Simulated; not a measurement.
# Formation energy of O_i in Al₂O₃

An O interstitial, placed in a void with 5 neighbours (O_i) in Al₂O₃ (R3̄c), in a supercell of 80 atoms. The total energies were computed with PBEsol. Formation energies are given with chemical potentials of the pure elements. For O this is the O-rich limit, where the defect costs the least; under Al-rich conditions every energy is 5.15 eV higher. The solid line is the lowest formation energy, dotted lines continue each charge state, and the slope is the charge.

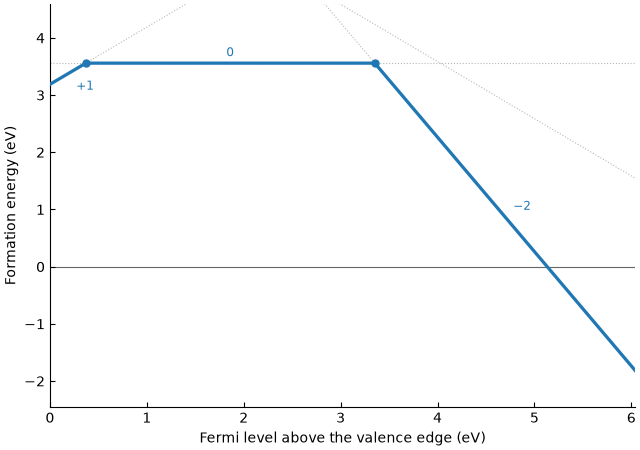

From the valence edge to the conduction edge the lowest charge state goes +1 → 0 → −2. The transition levels are ε(+1/0) = 0.37 eV and ε(0/−2) = 3.35 eV, counted from the valence edge. −1 is never the lowest state: the defect goes from 0 straight to −2, which is called negative-U behaviour. The formation energy is negative above about 5.1 eV; the crystal would take up the defect until the Fermi level leaves that range.

```
charge state  formation energy at the valence edge (eV)  at the conduction edge (eV)
          +1                                       3.19                         9.23
           0                                       3.56                         3.56
          −1                                       7.59                         1.55
          −2                                      10.26                        −1.81
```

Charge states from +1 to −2 were run. Only this site was run; in some charge states another one may be lower. Charged states carry corrections for the periodic images and the potential's zero, of up to 0.90 eV. PBEsol gives a gap of 6.04 eV, probably less than the measured one, and it can misplace deep levels by an eV or more.

Wall times in the study that this comes from, which may hold more runs than are used here, all on 4 threads of Arm Neoverse V2, shared host:

| run | level | formula | atoms | charge | k-mesh | cutoff | runs | wall time |
| --- | --- | --- | --- | --- | --- | --- | --- | --- |
| relaxation of atoms | PBEsol | Al32O49 | 81 | -2 to 0 | 1×1×1 | 420 eV | 2 | 83 s to 2.1 min each |
| relaxation of atoms | PBEsol, spin-polarised | Al32O49 | 81 | -2 to +1 | 1×1×1 | 420 eV | 4 | 87 s to 4.3 min each |
| relaxation of atoms and bands | PBEsol | Al2O3 | 10 | 0 | 2×2×2 | 420 eV | 1 | 2.2 s |
| SCF, from a saved state | PBEsol | Al32O49 | 81 | -2 to 0 | 2×2×2 | 420 eV | 6 | 44 to 55 s each |
| SCF and fields at the nuclei, from a saved state | PBEsol, spin-polarised | Al32O49 | 81 | -2 to +1 | 2×2×2 | 420 eV | 4 | 1.8 to 2.1 min each |
| SCF and bands | PBEsol | Al2O3 | 10 | 0 | 4×4×4 | 420 eV | 1 | 2.4 s |
| place-levels (post-processing) | PBEsol | Al32O49 | 81 | 0 | – | – | 1 | 0.54 s |

Each time is that of one step. Some steps read the files of earlier runs, which need not all be listed here.
